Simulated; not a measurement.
## CsFe2As2: the spin model worked by hand

Task: from a short table of exchange couplings for CsFe2As2, derive the molecular field and what follows from it.

Method: PBEsol; plane-wave spin-polarised DFT, collinear, default PAW files, exchange couplings from one run's states.

In doubt: couplings from runs with rigid moments are approximate, which bears on exchange couplings and what follows from them.

### 1. Starting point

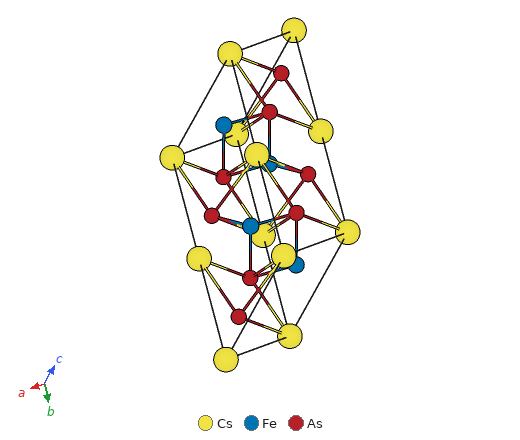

The starting structure, seen slightly off an axis (caesium yellow, iron blue, arsenic red). Bonds to atoms that aren't drawn are left out. Some periodic images of atoms are drawn too.

### 2. The couplings

input.yaml

```yaml
crystal:
  lattice:
    - [-1.8358357573, 1.8358357573, 8.0064421533]
    - [3.6716715146, -3.6716715146, 16.0128843066]
    - [1.8358357573, 1.8358357573, -8.0064421533]
  atoms:
    - { symbol: Cs, position: [0.0, 0.0, 0.0] }
    - { symbol: Cs, position: [0.0, 0.5, 0.0] }
    - { symbol: Fe, position: [0.75, 0.125, 0.5], spin: 1.6 }
    - { symbol: Fe, position: [0.75, 0.625, 0.5], spin: -1.6 }
    - { symbol: Fe, position: [0.25, 0.375, 0.5], spin: 1.6 }
    - { symbol: Fe, position: [0.25, 0.875, 0.5], spin: -1.6 }
    - { symbol: As, position: [0.65563212, 0.32781606, 0.0] }
    - { symbol: As, position: [0.65563212, 0.82781606, 0.0] }
    - { symbol: As, position: [0.34436788, 0.17218394, 0.0] }
    - { symbol: As, position: [0.34436788, 0.67218394, 0.0] }
magnetization:
  spin_polarized: true
kpoints:
  mp_grid: { grid: [14, 7, 14] }
  band_path:
    path:
      - [0.0, 0.0, 0.0]
      - [-0.2631440293, 0.5262880585, -0.2631440293]
      - [-0.7368559707, -0.5262880585, 0.2631440293]
      - [-0.5, -1.0, 0.5]
      - [0.0, 0.0, 0.0]
      - [-0.5, -0.5, 0.5]
      - [-0.7434279854, -0.0131440293, 0.2565720146]
    npoints: 11
hamiltonian:
  xc: pbesol
scf:
  occupations: { method: fermi_dirac, width: 0.1 }
  lower_state_search: "off"
output:
  write_bands: true
  eigenstates:
    nscf_kmesh: { grid: [14, 7, 14] }
    top_band: c142
    exchange_couplings: { magnetic: [{ species: Fe }] }
checkpoint:
  read: ground.run
```

Run with:

```sh
$ dft run input.yaml --threads 4 --pin off --max-ram 8192MiB --backend cpu --events-out ev --progress --plain --runs-dir out
```

Numbers of over 12 decimals in the logs are rounded to 6 here.

The program printed:

```text
[...]
k-point 0 ↑: bands = [... 67 lower, 10.2405, 10.5740, 11.1486, 11.3390, 11.5112, 11.5521, 11.8239, 11.8419, ... 15 higher]
  k-point 1 ↑: bands = [... 67 lower, 10.2178, 10.6388, 10.8461, 11.0766, 11.4126, 11.6686, 11.8695, 12.0536, ... 15 higher]
  k-point 2 ↑: bands = [... 67 lower, 10.1953, 10.3828, 10.7102, 10.7326, 11.3241, 11.6877, 11.7734, 12.1126, ... 15 higher]
  k-point 371 ↓: bands = [... 67 lower, 10.5067, 10.5075, 10.7916, 10.9294, 11.3526, 11.5091, 11.7886, 12.3542, ... 15 higher]
[key lines of the parts left out:]
SCF converged after 3 iterations
Magnetization: -0.0000 μB (71.0000 up, 71.0000 down)
Free energy (F): -48222.107768 eV
Fermi energy:    10.869888 eV
```

Elapsed: 37 min, on 4 threads of Arm Neoverse V2, shared host; peak memory 7 GiB.

No rotation is typed; constrained moments failed or did not fit here, and the run fell back to rigid ones.

This run about the antiferromagnetic state, at rigid moments, gave the couplings below. The convention is E = −Σ J_ij e_i·e_j over ordered pairs of unit vectors, so every pair counts twice and J > 0 favours parallel moments. The Fe atoms that carry the moments see the same couplings, so one of them stands for all; s is +1 for neighbours whose moment is parallel in this state and −1 for opposed ones.

| distance (Å) | neighbours z | s | J (meV) |
| --- | --- | --- | --- |
| 2.60 | 2 | +1 | 11.6 |
| 2.60 | 2 | -1 | -9.93 |
| 3.67 | 2 | +1 | 0.119 |
| 3.67 | 2 | -1 | -1.33 |

Shells beyond 3.67 Å are left out: from this cut on the running sum stays, over the next shells, within 2.5 % of the sum out to 10.7 Å, so closeness to the program's value is partly built in; the exercise shows the formula.

### 3. Mean-field temperature

In mean field each spin sees h = 2 J₀ m along its own direction, with J₀ = Σ z s J (the 2 comes from counting each pair twice). For classical unit spins m = coth x − 1/x with x = h/k_BT, which is x/3 for small x, so order sets in at k_BT = 2 J₀/3.

| distance (Å) | z × s × J | term (meV) | running J₀ (meV) | 2 J₀/3k_B (K) |
| --- | --- | --- | --- | --- |
| 2.60 | 2 × (+1) × (11.6) | 23.2 | 23.2 | 179 |
| 2.60 | 2 × (-1) × (-9.93) | 19.9 | 43.1 | 333 |
| 3.67 | 2 × (+1) × (0.119) | 0.238 | 43.3 | 335 |
| 3.67 | 2 × (-1) × (-1.33) | 2.66 | 46.0 | 356 |

With k_B = 0.08617 meV/K: T = 2 × 45.96 / (3 × 0.08617) = 356 K. The program, summing all shells, gives 355 K.

### 4. A check against total energies

The energy of a collinear order is −Σ z s J a spin, with the signs s of that order. Summed by program over every pair out to 10.7 Å, against the free energies of self-consistent runs at a smearing of 0.1 eV (meV a magnetic atom, above «antiferro q=(0,1/2,0) +−+−»; q in fractions of the reciprocal vectors of the smallest cell):

| typed order | from the couplings | self-consistent | largest moment (μB) |
| --- | --- | --- | --- |
| ferro ++ | 38.4 | 9.64 | 1.13 |
| antiferro q=(0,0,1/2) +−+− | 38.3 | 31.0 | 1.32 |
| antiferro +− | 56.6 | 46.4 | 1.58 |

### 5. Outcome

| Quantity | Value |
| --- | --- |
| J₀ from the table | 46.0 meV |
| mean-field temperature by hand | 356 K |
| mean-field temperature of the program | 355 K |

In words: The table gives J₀ = 46.0 meV and a mean-field temperature of 356 K, 0.039 % from the program's value. Summed by distance, the neighbours at 2.60 Å support the order most, with 43.1 meV. The couplings miss the energies of the other orders by up to 298 %; leaving out the last 1 Å of pairs moves the sums by up to 0.514 meV. Couplings as large as those listed do not join the spins in all three directions, so the real order hangs on weaker ones, and an isotropic model of layers or chains alone would not order above 0 K. Mean field leaves out fluctuations and overshoots; the program gave no Tyablikov temperature for this state.

**Limits.** This exercise is set only for crystals whose listed pairs give the program's mean-field value within 4 %, so that agreement is no test of the method. Temperatures are for classical spins of fixed length. Couplings at rigid moments can miss size and sign. The cell is a computed entry of a database, at its computed volume; whether it is the phase that this substance takes at low temperature was not checked, so the results belong to this structure alone. Left out of this account: 1 Monte Carlo run that failed a check (kept pairs that miss the full mean field or do not join the spins in all directions, a cold end out of equilibrium, or a doubtful anisotropy). The program's own search for lower states was off in the run that this rests on.

[Logs and program files are shortened in this print: banners, set-up blocks, solver, clock and traceback lines can be left out without a mark of their own.]

[Logs are printed without paths, hosts, clocks, repeated set-up lines and the standing remarks that a program may print on its own settings, such as how far it seeks lower states.]

[Hosts, paths, dates, database ids (printed as entryN), source tags and the programs' standing remarks are cut or masked in the printed files.]

[Where a cell is said to come from a database of computed structures, the database is the Materials Project.]
